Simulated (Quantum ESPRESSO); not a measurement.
# How the atoms sit in HfRe₂

HfRe₂, hexagonal, space group P6₃/mmc (No. 194), with a = 5.274 Å and c = 8.632 Å. Cell and atoms were relaxed with PBE in Quantum ESPRESSO.

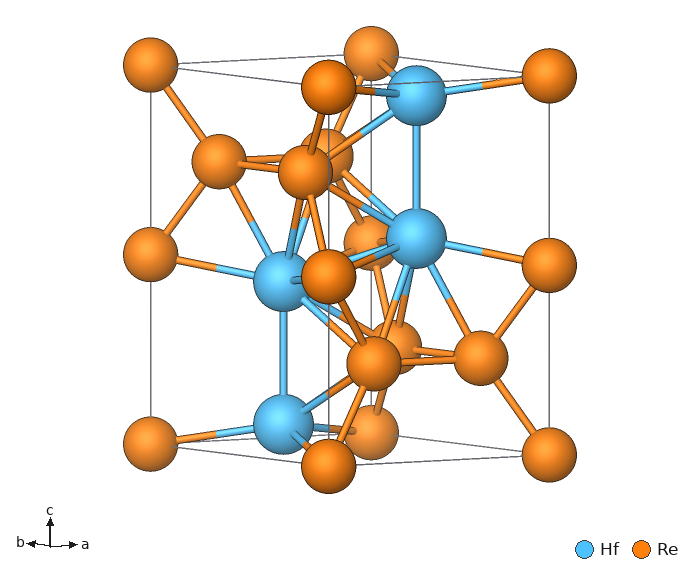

Thin lines mark the conventional cell.

Around each Hf lie twelve Re and four Hf, twelve at 3.07–3.10 Å and four at 3.23–3.25 Å. Each Re has six Re and six Hf neighbours, 2.55–3.10 Å away, at the corners of a distorted icosahedron.

With 4 formula units in a cell of 207.9 Å³ the density is 17.60 g/cm³.

Run time: 14 min on 4 MPI ranks of Intel Xeon 6975P-C (Granite Rapids), shared host (Quantum ESPRESSO's pw.x, cell relaxation, PBE, HfRe2, 12 atoms, k-mesh 6×6×4, cutoff 612.3 eV).

[This study's Quantum ESPRESSO runs used version 7.5.]
